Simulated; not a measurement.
# Where the states of 1H-MoSe₂ monolayer lie

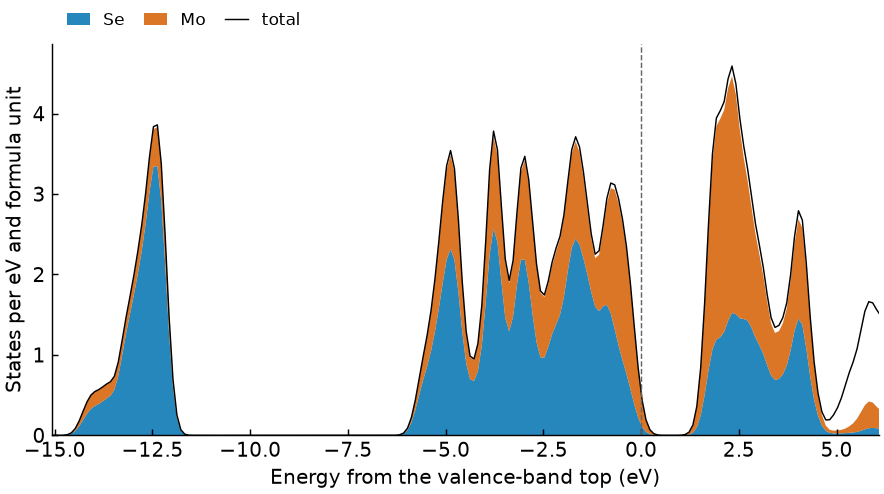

1H-MoSe₂ monolayer, with a = 3.292 Å in the plane. Calculated with the PBEsol functional (a plane-wave cutoff of 420 eV and 12 × 12 × 1 k-points). The curves are smoothed (Gaussian, σ = 0.15 eV). Zero is the top of the valence band. Much of the empty weight without a curve is what the projection leaves unassigned; the run counts them as Mo 5p, though other empty shells have a part in them.

The uppermost 1 eV of the filled states is a mix of Mo 4d (55 %) and Se 4p (41 %). Above the gap of 1.5 eV, the first 1.5 eV of empty states are mainly Mo 4d (61 %) with Se 4p (33 %). The highest peak of filled states in the plot, at about −12.4 eV, is mainly Se 4s (85 %) with Mo 4d (11 %). The filled states in the plot form two groups, 6.1 eV from each other: 14 electrons per formula unit between −5.9 and 0.0 eV (Se 4p leads) and 4 electrons per formula unit between −14.5 and −12.0 eV (Se 4s leads).

PBEsol as a rule gives too small a gap.

Measured cost: 7.1 s on 4 threads of Arm Neoverse V2, shared host (SCF, states at listed k-points, fields at the nuclei and DOS, PBEsol, MoSe2, 3 atoms, k-mesh 12×12×1, cutoff 420 eV).
